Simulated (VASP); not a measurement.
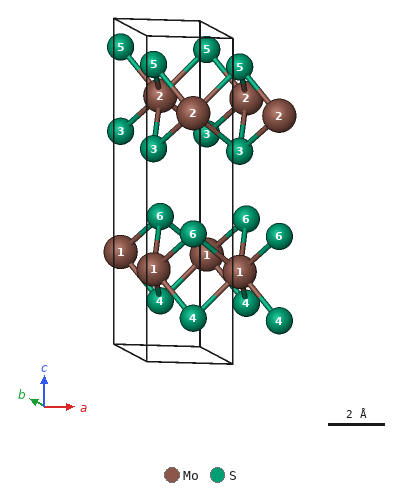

Fig. 1: The input geometry (ball-and-stick view of the cell of the calculation, repeated 2 × 2 × 1, seen slightly off an axis; atoms are numbered from 1 in the order of the input).

## Geometry relaxation, with input and output: MoS2 (part 1 of 2)

- system: MoS2 (6 atoms in the cell)
- method: Kohn-Sham DFT of a periodic cell, PBE with D3(BJ), VASP PAW PBE potentials, recommended, no spin polarisation (VASP 6.6.1)

The structure derives from an entry of the Crystallography Open Database.

**INCAR**
```
SYSTEM = MoS2
PREC     = Accurate       ! precision mode
ENCUT    = 520            ! plane-wave cutoff, eV
EDIFF    = 1E-6           ! SCF threshold, eV
ISMEAR   = 0              ! smearing method
SIGMA    = 0.05           ! smearing width, eV
LREAL    = .FALSE.        ! projectors in reciprocal space
LASPH    = .TRUE.         ! aspherical terms in the spheres
NELM     = 80             ! most SCF steps
ALGO     = Fast           ! electronic algorithm
ISIF     = 2              ! what is computed and relaxed
LWAVE    = .FALSE.        ! write WAVECAR
LCHARG   = .FALSE.        ! write CHGCAR
GGA      = PE             ! functional
IVDW     = 12             ! dispersion correction
IBRION   = 2              ! ionic algorithm
NSW      = 60             ! ionic steps
EDIFFG   = -0.005         ! ionic threshold
KPAR     = 2
```

**KPOINTS**
```
regular mesh
0
G
  12 12 3
  0 0 0
```

**POSCAR**
```
MoS2                                    
1.0
    3.1483198921     -0.0000000000     -0.0000000000
   -1.5741599461      2.7265250058      0.0000000000
   -0.0000000000      0.0000000000     12.0925285897
  Mo              S             
     2     4
Direct
     0.3333333332999970    0.6666666667000030    0.2500000000000000
     0.6666666667000030    0.3333333332999970    0.7500000000000000
     0.3333333332999970    0.6666666667000030    0.6205630009419246
     0.6666666667000030    0.3333333332999970    0.1205630009419245
     0.3333333332999970    0.6666666667000030    0.8794369990580754
     0.6666666667000030    0.3333333332999970    0.3794369990580754
```

Machine: 2 threads of Intel Xeon (Granite Rapids), 160 GiB of memory available, shared host.

Run as:
```bash
cat potpaw_PBE.64/Mo_sv/POTCAR potpaw_PBE.64/S/POTCAR > POTCAR
mpirun -np 2 vasp_std > vasp.out
```

**OSZICAR**
```
N       E                     dE             d eps       ncg     rms          rms(c)
DAV:   1     0.455564105299E+03    0.45556E+03   -0.29951E+04  2620   0.160E+03
DAV:   2    -0.202272810788E+02   -0.47579E+03   -0.46582E+03  2879   0.406E+02
DAV:   3    -0.458325974741E+02   -0.25605E+02   -0.25208E+02  3047   0.809E+01
DAV:   4    -0.464068457822E+02   -0.57425E+00   -0.57226E+00  2873   0.119E+01
DAV:   5    -0.464210031199E+02   -0.14157E-01   -0.14153E-01  3003   0.184E+00    0.349E+01
RMM:   6    -0.440127866554E+02    0.24082E+01   -0.19392E+01  2505   0.197E+01    0.116E+01
RMM:   7    -0.435363918614E+02    0.47639E+00   -0.25333E+00  2362   0.780E+00    0.758E+00
RMM:   8    -0.435516192269E+02   -0.15227E-01   -0.11109E+00  2444   0.463E+00    0.118E+00
RMM:   9    -0.435469437337E+02    0.46755E-02   -0.23196E-01  2519   0.202E+00    0.922E-01
RMM:  10    -0.435432821672E+02    0.36616E-02   -0.56224E-02  2505   0.109E+00    0.211E-01
RMM:  11    -0.435440039385E+02   -0.72177E-03   -0.13616E-02  2706   0.468E-01    0.937E-02
RMM:  12    -0.435441073545E+02   -0.10342E-03   -0.25007E-03  2710   0.189E-01    0.306E-02
RMM:  13    -0.435441575376E+02   -0.50183E-04   -0.63786E-04  2692   0.859E-02    0.160E-02
RMM:  14    -0.435441669682E+02   -0.94306E-05   -0.15340E-04  2681   0.442E-02    0.110E-02
RMM:  15    -0.435441704092E+02   -0.34411E-05   -0.54177E-05  2420   0.226E-02    0.191E-03
RMM:  16    -0.435441719885E+02   -0.15793E-05   -0.14104E-05  1951   0.100E-02    0.227E-03
RMM:  17    -0.435441723467E+02   -0.35817E-06   -0.38209E-06  1461   0.461E-03
   1 F= -.46170382E+02 E0= -.46170382E+02  d E =-.461704E+02
       N       E                     dE             d eps       ncg     rms          rms(c)
DAV:   1    -0.435441685217E+02    0.34668E-05   -0.35091E-04  2411   0.721E-02    0.187E-02
RMM:   2    -0.435441692952E+02   -0.77349E-06   -0.13061E-05  1985   0.175E-02    0.757E-03
RMM:   3    -0.435441693397E+02   -0.44492E-07   -0.22526E-06  1345   0.745E-03
   2 F= -.46170385E+02 E0= -.46170385E+02  d E =-.307928E-05
```

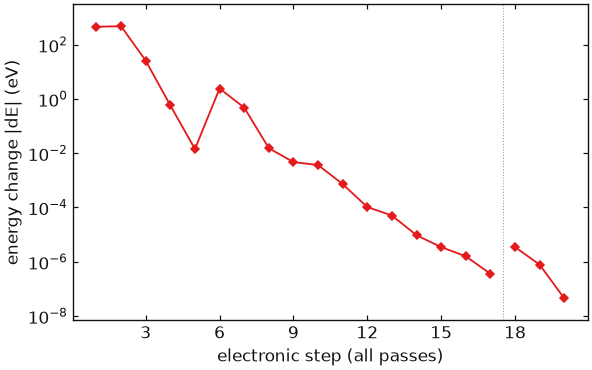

Fig. 2: Convergence of the self-consistent field: energy change |dE| against the electronic step. Each stretch between dotted lines is the SCF of one geometry step of a relaxation. The 2 ionic steps take 3 to 17 electronic steps each. The density is held fixed in the first few steps, and dE rises again when its update begins.

**Parts of OUTCAR**
```
SYSTEM = MoS2
   PREC = Accurate
   ENCUT = 520
   EDIFF = 1E-6
   ISMEAR = 0
   LREAL = .FALSE.
   LASPH = .TRUE.
   NELM = 80
   ISIF = 2
   GGA = PE
   IVDW = 12
   IBRION = 2
   NSW = 60
   EDIFFG = -0.005
 IVDW          = 12
 VDW_S6        =  1.00000000  s6, scaling of the dipole-dipole dispersion
 VDW_S8        =  0.78750002  s8, scaling of the dipole-quadrupole dispersion
 VDW_A1        =  0.42890000  a1, scaling of the critical radii
 VDW_A2        =  4.44070005  a2, offset of the critical radii
 VDW_RADIUS    = 50.20216178  two-body interaction cutoff (in Angstroms)
 VDW_CNRADIUS  = 21.16708996  CN, coordination number cutoff (in Angstroms)

 ion  position               nearest neighbor table
   1  0.333  0.667  0.250-   6 2.40   4 2.40   6 2.40   4 2.40   6 2.40   4 2.40
   2  0.667  0.333  0.750-   3 2.40   5 2.40   3 2.40   5 2.40   3 2.40   5 2.40
   3  0.333  0.667  0.621-   2 2.40   2 2.40   2 2.40
   4  0.667  0.333  0.121-   1 2.40   1 2.40   1 2.40
   5  0.333  0.667  0.879-   2 2.40   2 2.40   2 2.40
   6  0.667  0.333  0.379-   1 2.40   1 2.40   1 2.40

  LATTYP: Found a hexagonal cell.
 ALAT       =     3.1483198921
 C/A-ratio  =     3.8409466014

  Lattice vectors:

 A1 = (   3.1483198921,   0.0000000000,   0.0000000000)
 A2 = (  -1.5741599461,   2.7265250058,   0.0000000000)
 A3 = (   0.0000000000,   0.0000000000,  12.0925285897)

Analysis of symmetry for initial positions (statically):
=====================================================================
 Subroutine PRICEL returns:
 Original cell was already a primitive cell.

 Routine SETGRP: Setting up the symmetry group for a
 hexagonal supercell.

 Subroutine GETGRP returns: Found 24 space group operations
 (whereof 12 operations were pure point group operations)
 out of a pool of 24 trial point group operations.

The static configuration has the point symmetry D_3d.
 The point group associated with its full space group is D_6h.

Analysis of symmetry for dynamics (positions and initial velocities):
=====================================================================
 Subroutine PRICEL returns:
 Original cell was already a primitive cell.

 Routine SETGRP: Setting up the symmetry group for a
 hexagonal supercell.

 Subroutine GETGRP returns: Found 24 space group operations
 (whereof 12 operations were pure point group operations)
 out of a pool of 24 trial point group operations.

The dynamic configuration has the point symmetry D_3d.
 The point group associated with its full space group is D_6h.

 Subroutine INISYM returns: Found 24 space group operations
 (whereof 12 operations are pure point group operations),
 and found     1 'primitive' translations

----------------------------------------------------------------------------------------

                                     Primitive cell

  volume of cell :     103.8019

  direct lattice vectors                    reciprocal lattice vectors
     3.148319892  0.000000000  0.000000000     0.317629731  0.183383611  0.000000000
    -1.574159946  2.726525006  0.000000000     0.000000000  0.366767221  0.000000000
     0.000000000  0.000000000 12.092528590     0.000000000  0.000000000  0.082695690

  length of vectors
     3.148319892  3.148319892 12.092528590     0.366767221  0.366767221  0.082695690

  position of ions in fractional coordinates (direct lattice)
     0.333333333  0.666666667  0.250000000
     0.666666667  0.333333333  0.750000000
     0.333333333  0.666666667  0.620563001
     0.666666667  0.333333333  0.120563001
     0.333333333  0.666666667  0.879436999
     0.666666667  0.333333333  0.379436999

  ion indices of the primitive-cell ions
   primitive index   ion index
                 1           1
                 2           2
                 3           3
                 4           4
                 5           5
                 6           6

----------------------------------------------------------------------------------------

 KPOINTS: regular mesh

Automatic generation of k-mesh.
 Grid dimensions read from file:
 generate k-points for:   12   12    3

 Generating k-lattice:

  Cartesian coordinates                     Fractional coordinates (reciprocal lattice)
     0.026469144  0.015281968  0.000000000     0.083333333  0.000000000  0.000000000
     0.000000000  0.030563935  0.000000000     0.000000000  0.083333333  0.000000000
     0.000000000  0.000000000  0.027565230     0.000000000  0.000000000  0.333333333

  Length of vectors
     0.030563935  0.030563935  0.027565230

  Shift w.r.t. Gamma in fractional coordinates (k-lattice)
     0.000000000  0.000000000  0.000000000

 Subroutine IBZKPT returns following result:
 ===========================================

 Found     38 irreducible k-points:

 Following reciprocal coordinates:
            Coordinates               Weight
  0.000000  0.000000  0.000000      1.000000
  0.083333 -0.000000  0.000000      6.000000
  0.166667 -0.000000  0.000000      6.000000
  0.250000  0.000000  0.000000      6.000000
  0.333333  0.000000  0.000000      6.000000
  0.416667 -0.000000  0.000000      6.000000
  0.500000  0.000000  0.000000      3.000000
  0.083333  0.083333  0.000000      6.000000
  0.166667  0.083333  0.000000     12.000000
  0.250000  0.083333  0.000000     12.000000
  0.333333  0.083333  0.000000     12.000000
  0.416667  0.083333  0.000000     12.000000
  0.166667  0.166667  0.000000      6.000000
  0.250000  0.166667  0.000000     12.000000
  0.333333  0.166667  0.000000     12.000000
  0.416667  0.166667  0.000000      6.000000
  0.250000  0.250000  0.000000      6.000000
  0.333333  0.250000  0.000000     12.000000
  0.333333  0.333333  0.000000      2.000000
  0.000000  0.000000  0.333333      2.000000
  0.083333 -0.000000  0.333333     12.000000
  0.166667 -0.000000  0.333333     12.000000
  0.250000  0.000000  0.333333     12.000000
  0.333333  0.000000  0.333333     12.000000
 [... further k-points ...]
   k-points           NKPTS =     38   k-points in BZ     NKDIM =     38   number of bands    NBANDS=     31
   number of dos      NEDOS =    301   number of ions     NIONS =      6
   total plane-waves  NPLWV =  51840
   dimension x,y,z NGX =    24 NGY =   24 NGZ =   90
   dimension x,y,z NGXF=    48 NGYF=   48 NGZF=  180
   ions per type =               2   4
   NGX,Y,Z   is equivalent  to a cutoff of  12.67, 12.67, 12.37 a.u.
   NGXF,Y,Z  is equivalent  to a cutoff of  25.35, 25.35, 24.75 a.u.
 SYSTEM =  MoS2
   PREC   = accura    normal or accurate (medium, high low for compatibility)
   ISTART =      0    job   : 0-new  1-cont  2-samecut
   ICHARG =      2    charge: 1-file 2-atom 10-const
   ISPIN  =      1    spin polarized calculation?
   LNONCOLLINEAR =      F non collinear calculations
   LSORBIT =      F    spin-orbit coupling
   LASPH  =      T    aspherical Exc in radial PAW
   ENCUT  =  520.0 eV  38.22 Ry    6.18 a.u.   5.85  5.85 22.48*2*pi/ulx,y,z
   NELM   =     80;   NELMIN=  2; NELMDL= -5     # of ELM steps
   EDIFF  = 0.1E-05   stopping-criterion for ELM
   LREAL  =      F    real-space projection
   EDIFFG = -.5E-02   stopping-criterion for IOM
   NSW    =     60    number of steps for IOM
   IBRION =      2    ionic relax: 0-MD 1-quasi-New 2-CG
   NFREE  =      1    steps in history (QN), initial steepest desc. (CG)
   ISIF   =      2    stress and relaxation
   ISYM   =      2    0-nonsym 1-usesym 2-fastsym
   POTIM  = 0.5000    time-step for ionic-motion
   TEBEG  =    0.0;   TEEND  =   0.0 temperature during run
   PSTRESS=    0.0 pullay stress
   NELECT =      52.0000    total number of electrons
   NUPDOWN=      -1.0000    fix difference up-down
   EMIN   =  10.00;   EMAX   =-10.00  energy-range for DOS
   EFERMI =   0.00;   METHOD = LEGACY
   ISMEAR =     0;   SIGMA  =   0.05  broadening in eV -4-tet -1-fermi 0-gaus
   EFERMI_NEDOS =   21; number of points for ismear=-14 and -15
   IALGO  =     68    algorithm
   IMIX   =      4    mixing-type and parameters
     AMIX     =   0.40;   BMIX     =  1.00
     AMIX_MAG =   1.60;   BMIX_MAG =  1.00
  volume/ion in A,a.u.               =      17.30       116.75
  Fermi-wavevector in a.u.,A,eV,Ry     =   1.300192  2.457006 23.000635  1.690499
  Thomas-Fermi vector in A             =   2.431407
   LORBIT       =      0    0 simple, 1 ext, 2 COOP (PROOUT), +10 PAW based schemes
   GGA     = PE    functional components
   LHFCALC =     F    Hartree Fock is set to
   AEXX    =    0.0000 exact exchange contribution
   IVDW    =    12    specifies the selected vdW correction
   LEPSILON=     F    determine dielectric tensor
   LRPA    =     F    only Hartree local field effects (RPA)
 conjugate gradient relaxation of ions
 non-spin polarized calculation
 RMM-DIIS sequential band-by-band and
 Gauss-broadening in eV      SIGMA  =   0.05
  energy-cutoff  :      520.00
  volume of cell :      103.80
 maximum number of plane-waves:      2820
 NGX is ok and might be reduce to    24
   NGX = 11   NGY = 11   NGZ = 45

--------------------------------------- Ionic step        1  -------------------------------------------

 number of electron      52.0000003 magnetization

 Free energy of the ion-electron system (eV)
  ---------------------------------------------------
  ext. energy  EPLUGINS =         0.00000000
  ---------------------------------------------------
  free energy    TOTEN  =       -43.54417235 eV

  energy without entropy =      -43.54417235  energy(sigma->0) =      -43.54417235

------------------------ aborting loop because EDIFF is reached ----------------------------------------

 Edisp (eV)   -2.62621

 E8    (eV) :    -1.0589
```

The PBE+D3(BJ) relaxation behind this (6 atoms in its input) took 36 s of wall time on 2 MPI ranks of Intel Xeon 6975P-C (Granite Rapids). The machine was shared, so the time is rough.
